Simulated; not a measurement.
# AlAs: band gap under strain

AlAs (space group F4̄3m, No. 216); a = 5.677 Å. The crystal was stretched or squeezed along [110] and left free in the directions perpendicular to that; bands by the unnamed code with r²SCAN and spin–orbit coupling. The gap is that between the band edges, searched over the whole zone.

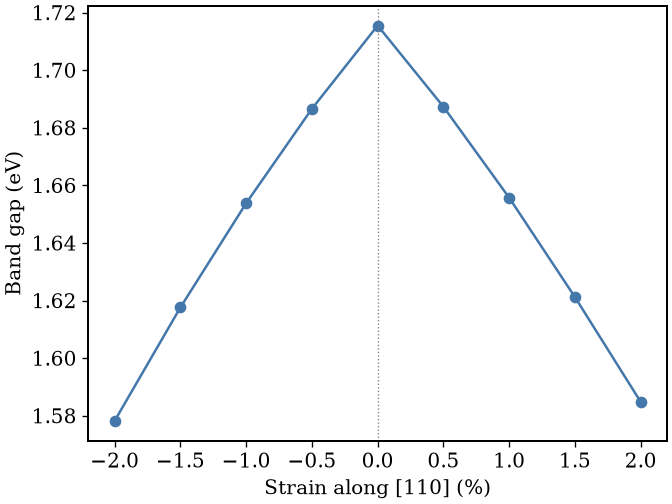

The gap is widest in the unstrained crystal, 1.72 eV, and narrows whichever way it is strained, by about 58 meV per percent of compression and 56 meV per percent of stretching at first. Such a kink is the mark of degenerate band edges: strain makes directions of the cubic crystal unequal, the levels or valleys part, and the one that moves into the gap sets it. The gap itself is probably too small, as r²SCAN gaps mostly are.

Unless a measurement is named, the values are calculated.

Measured cost of this study's runs, whether or not they are used above (unnamed code, r2SCAN, spin-orbit, AlAs, 2 atoms, k-mesh 6×6×6, cutoff 500 eV), all on 4 threads of Intel Xeon at 2.50GHz (Skylake/Cascade Lake), shared host:

| run | dense mesh | runs | wall time |
| --- | --- | --- | --- |
| SCF | – | 2 | 12 to 15 s each |
| cell relaxation | – | 2 | 25 to 43 s each |
| SCF, dense-mesh levels and bands, from a saved state | 12×12×12 | 1 | 31 s |
| SCF and states at listed k-points, from a saved state | – | 9 | 39 to 47 s each |
| relaxation of atoms | – | 13 | 56 to 70 s each |
| SCF, dense-mesh levels and bands, from a saved state | 8×8×8 | 8 | 36 to 46 s each |

Each time is that of one step. Some steps read the files of earlier runs, which need not all be listed here.
